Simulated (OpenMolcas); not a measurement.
# Multiconfigurational calculation for V⁴⁺

V⁴⁺, among 4 point charges of −3 e at 1.84 Å, square (D4h), whose field is part of the energies. Computed at this level: state-averaged CASSCF, active space 1 electron in the shell 3d, basis ANO-RCC-VTZP, DKH2 scalar Hamiltonian, spin-orbit coupling by RASSI with atomic mean-field integrals (OpenMolcas).

The input:
```
&GATEWAY
Coord
1

V 0.0 0.0 0.0
Basis=ANO-RCC-VTZP
Group=XYZ
NoMove
AngMom=0.0 0.0 0.0
AMFI
XField
2 Angstrom 0
1.840000 0.000000 0.000000 -3.000000
0.000000 1.840000 0.000000 -3.000000
&SEWARD
&RASSCF
FileOrb=start.orb
Symmetry=1
Spin=2
nActEl=1 0 0
Inactive=3 6
Ras2=5 0
CIRoot=5 5 1
SDav=5
CIMx=300
Iter=120 100
PrWF=0.3
OrbListing=Nothing
MaxOrb=0
>>> COPY $Project.JobIph JOB001
&RASSI
NrOfJobIphs=1 5
1 2 3 4 5
IphNames
JOB001
EJob
SpinOrbit
DIPRint=1.0
SOCoupling=1000.0
Subsets=2
Property=9
'ANGMOM' 1 'ANGMOM' 2 'ANGMOM' 3 'MLTPL  1' 1 'MLTPL  1' 2 'MLTPL  1' 3
'AMFI' 1 'AMFI' 2 'AMFI' 3
SOProperty=3
'ANGMOM' 1 'ANGMOM' 2 'ANGMOM' 3
```

The file start.orb holds starting orbitals from an earlier step. A driver script formed the levels outside the program, from RASSI's spin-orbit matrix and the active-space energies, averaged over the components of each term or state.

Hardware: 1 thread of Arm Neoverse V1, 24 GiB of memory available, shared host.

Launched with:
```bash
OMP_NUM_THREADS=1 MOLCAS_MEM=1689 MOLCAS_PROJECT=a pymolcas a.inp > a.log  # once for each step of the input, in one work folder
```

The program's output (extracts):
```
--- SEWARD ---
Basis set label: V.ANO-RCC...6S5P3D2F1G.

      Electronic valence basis set:
      ------------------
      Associated Effective Charge  23.000000 au
      Associated Actual Charge     23.000000 au
      Nuclear Model: Point charge

      Shell  nPrim  nBasis  Cartesian Spherical Contaminant
         s      21       6        X
         p      15       5        X
         d      10       3                 X
         f       6       2                 X
         g       4       1                 X
                  Relativistic Douglas-Kroll-Hess integrals:
                    - DKH order of Hamiltonian: 2
                    - DKH order of Properties : 0
                  Atomic mean-field integrals
--- RASSCF ---
Wave function specifications:
      -----------------------------

      Number of closed shell electrons          18
      Number of electrons in active shells       1
      Max number of holes in RAS1 space          0
      Max nr of electrons in RAS3 space          0
      Number of inactive orbitals                9
      Number of active orbitals                  5
      Number of secondary orbitals              45
      Spin quantum number                      0.5
      State symmetry                             1
Orbital specifications:
      -----------------------

      Symmetry species                           1   2
                                                ag  au
      Frozen orbitals                            0   0
      Inactive orbitals                          3   6
      Active orbitals                            5   0
      RAS1 orbitals                              0   0
      RAS2 orbitals                              5   0
      RAS3 orbitals                              0   0
      Secondary orbitals                        22  23
      Deleted orbitals                           0   0
      Number of basis functions                 30  29
      Number of CSFs                             5
      Number of root(s) required                 5
      Iter CI   SX   CI       RASSCF       Energy    max ROT     max BLB   max BLB  Level Ln srch  Step   QN
          iter iter root      energy       change     param      element    value   shift minimum  type update
 Nr of preliminary CI iterations:   1
        1   1   11    0  -958.22921404    0.00E+00   2.58E-01*   5  11 2 -5.76E-01*  0.71   0.00    SX    NO
        2   1   12    0  -958.50847486   -2.79E-01*  7.49E-02    5  14 2 -6.87E-02*  0.82   0.00    SX    NO
        3   1   11    0  -958.52132207   -1.28E-02* -3.63E-02    5  14 2 -1.88E-02*  0.83   0.00    SX    NO
        4   1   11    0  -958.52267621   -1.35E-03* -2.77E-02    6  12 2  5.57E-03*  0.82   0.00    SX    NO
        5   1   10    0  -958.52288043   -2.04E-04* -2.29E-02    6  12 2  1.89E-03*  0.82   1.87    LS   YES
        6   1   10    0  -958.52293722   -5.68E-05*  2.20E-02    6  15 2  1.89E-03*  0.82   1.06    QN   YES
        7   1   10    0  -958.52297977   -4.25E-05*  3.07E-02    6  15 2  1.36E-03*  0.81   2.50    LS   YES
        8   1   10    0  -958.52302190   -4.21E-05*  4.16E-02    6  12 2 -1.52E-03*  0.80   2.50    LS   YES
        9   1   10    0  -958.52304683   -2.49E-05*  1.06E-02    6  12 2 -1.99E-03*  0.79   1.17    QN   YES
       10   1    9    0  -958.52305807   -1.12E-05*  5.01E-03    6   9 2  7.48E-04*  0.79   1.48    LS   YES
       11   1    9    0  -958.52305937   -1.31E-06*  8.38E-04    6  15 2 -6.46E-04*  0.78   1.01    QN   YES
       12   1    8    0  -958.52306012   -7.51E-07*  3.71E-04    6  15 2 -1.34E-04*  0.78   1.29    QN   YES
       13   1    8    0  -958.52306019   -6.44E-08* -1.22E-04    3   9 1 -2.77E-05   0.79   1.14    QN   YES
       14   1    7    0  -958.52306019   -4.62E-09  -3.57E-05    6  15 2  1.37E-05   0.79   1.34    QN   YES
      Convergence after 14 iterations
       15   1    7    0  -958.52306019   -5.22E-10  -3.57E-05    6   9 2 -2.97E-06   0.79   1.34    QN   YES
      Natural orbitals and occupation numbers for root  1
      sym 1:   0.000000   0.000000   1.000000   0.000000   0.000000
      Natural orbitals and occupation numbers for root  2
      sym 1:  -0.000000  -0.000000   0.000000   1.000000   0.000000
      Natural orbitals and occupation numbers for root  3
      sym 1:   0.000000   1.000000   0.000000   0.000000   0.000000
::    RASSCF root number  1 Total energy:   -958.58199227
::    RASSCF root number  2 Total energy:   -958.55226773
::    RASSCF root number  3 Total energy:   -958.55226773
::    RASSCF root number  4 Total energy:   -958.48192642
::    RASSCF root number  5 Total energy:   -958.44684683
--- RASSI ---
SPIN-FREE ENERGIES:
  (Shifted by EMIN (a.u.) =       -958.5819922686)

 SF State       Relative EMIN(au)   Rel lowest level(eV)    D:o, cm**(-1)      L_eff

     1             0.0000000000        0.0000000000              0.0000         1.9
     2             0.0297245425        0.8088460070           6523.7830         1.9
     3             0.0297245425        0.8088460070           6523.7830         1.9
     4             0.1000658446        2.7229303477          21961.9144         2.0
     5             0.1351454433        3.6774948578          29660.9964         2.0
     Dipole printing threshold changed to   1.00000000E+00
Eigenvalues of complex Hamiltonian:
   -----------------------------------
  (Shifted by EMIN (a.u.) =       -958.5819922686)

 SO State       Relative EMIN(au)   Rel lowest level(eV)    D:o, cm**(-1)     J-value

     1            -0.0000498601        0.0000000000              0.0000         2.0
     2            -0.0000498601        0.0000000000              0.0000         2.0
     3             0.0292444367        0.7971384244           6429.3550         1.9
     4             0.0292444367        0.7971384244           6429.3550         1.9
     5             0.0302397348        0.8242218660           6647.7977         1.8
     6             0.0302397348        0.8242218660           6647.7977         1.8
     7             0.1000367731        2.7234960324          21966.4769         1.2
     8             0.1000367731        2.7234960324          21966.4769         1.2
     9             0.1351892884        3.6800447041          29681.5623         1.2
    10             0.1351892884        3.6800447041          29681.5623         1.2
Weights of the five most important spin-orbit-free states for each spin-orbit state.

 SO State  Total energy (au)           Spin-free states, spin, and weights
 -------------------------------------------------------------------------------------------------------
    1        -0.000050       1 0.5  0.9983    2 0.5  0.0009    3 0.5  0.0009    5 0.5  0.0000    4 0.5  0.0000
    2        -0.000050       1 0.5  0.9983    2 0.5  0.0009    3 0.5  0.0009    5 0.5  0.0000    4 0.5  0.0000
    3         0.029244       2 0.5  0.4991    3 0.5  0.4991    1 0.5  0.0017    4 0.5  0.0000    5 0.5  0.0000
    4         0.029244       2 0.5  0.4991    3 0.5  0.4991    1 0.5  0.0017    4 0.5  0.0000    5 0.5  0.0000
    5         0.030240       3 0.5  0.4999    2 0.5  0.4999    4 0.5  0.0001    5 0.5  0.0001    1 0.5  0.0000
    6         0.030240       3 0.5  0.4999    2 0.5  0.4999    4 0.5  0.0001    5 0.5  0.0001    1 0.5  0.0000
    7         0.100037       4 0.5  0.9988    5 0.5  0.0011    3 0.5  0.0001    2 0.5  0.0001    1 0.5  0.0000
    8         0.100037       4 0.5  0.9988    5 0.5  0.0011    3 0.5  0.0001    2 0.5  0.0001    1 0.5  0.0000
    9         0.135189       5 0.5  0.9989    4 0.5  0.0011    2 0.5  0.0000    3 0.5  0.0000    1 0.5  0.0000
   10         0.135189       5 0.5  0.9989    4 0.5  0.0011    2 0.5  0.0000    3 0.5  0.0000    1 0.5  0.0000
 -------------------------------------------------------------------------------------------------------
```

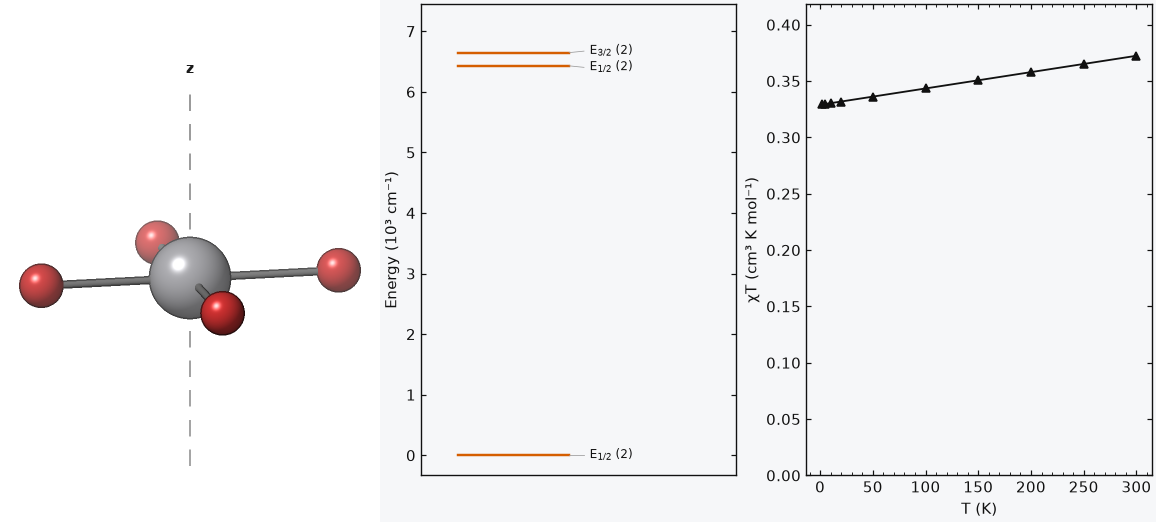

Fig. 1: V⁴⁺ (3d) among 4 point charges of −3 e at 1.84 Å, arranged as: square (D4h), with its levels and susceptibility. Labels give the representation in O, Td, D4 or D3 as the site allows (double group for half-integer spin) where it could be assigned and, in brackets, the degeneracy; spin-free states, where drawn, share the zero of the spin-orbit levels. Powder susceptibility by Van Vleck's formula. The ground level is E₁/₂, a Kramers doublet, 100 % from states of spin multiplicity 2. Its principal g values are 1.81, 1.81 and 2.00. The next level lies at 6,430 cm⁻¹ (E₁/₂). χT is 0.329 cm³ K mol⁻¹ at 2 K and 0.372 at 300 K, an effective moment of 1.73 μB.

Summary:

| quantity | value |
| --- | --- |
| outcome | converged |
| energy of the lowest spin-free term | −958.58199 hartree |
| energy of the lowest spin-orbit level | −958.58204 hartree |
| largest spread among components of a term | 0.0 cm⁻¹ |
| wall time | 2 s |

Notes:

Limits: point charges lack covalency, field too small at true ligand charges.
